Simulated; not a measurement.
# B on the Be site in LiBeBO₃: how the atoms around it move

B on the Be site in LiBeBO₃, a crystal with space group P1̄: charge state +1, in a supercell of 96 atoms. The atoms were relaxed with PBEsol.

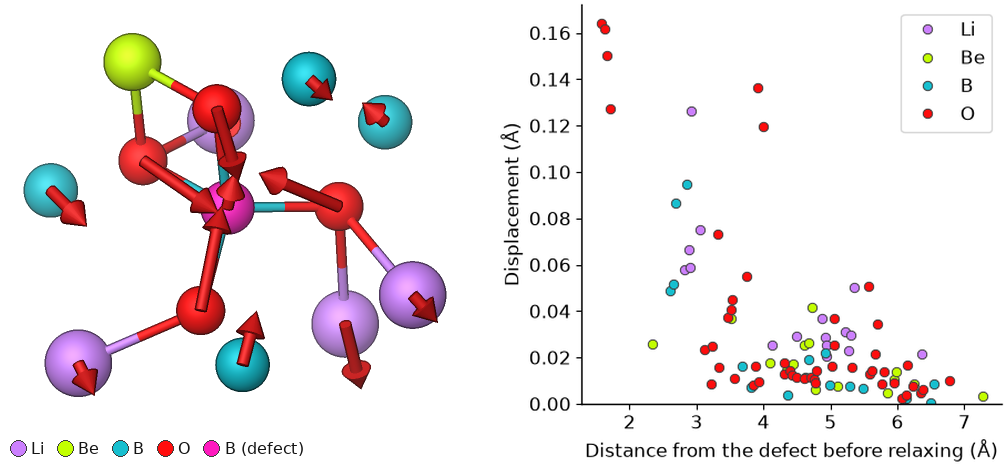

Left: the surroundings of the defect before relaxing, with arrows 9 times as long as the displacements. Right: how far each other atom moves.

The nearest neighbours of the B atom are four O. Their distance from it shrinks from 1.64 to 1.50 Å on average. The largest displacement of another atom is 0.16 Å; beyond 4.6 Å, half the shortest distance between a defect and its periodic image, no atom moves by more than 0.06 Å.

The run (relaxation of atoms, PBEsol, Li16Be15B17O48, 96 atoms, charge +1, k-mesh 1×1×1, cutoff 420 eV) took 97 s on 4 threads of Arm Neoverse V1, shared host.
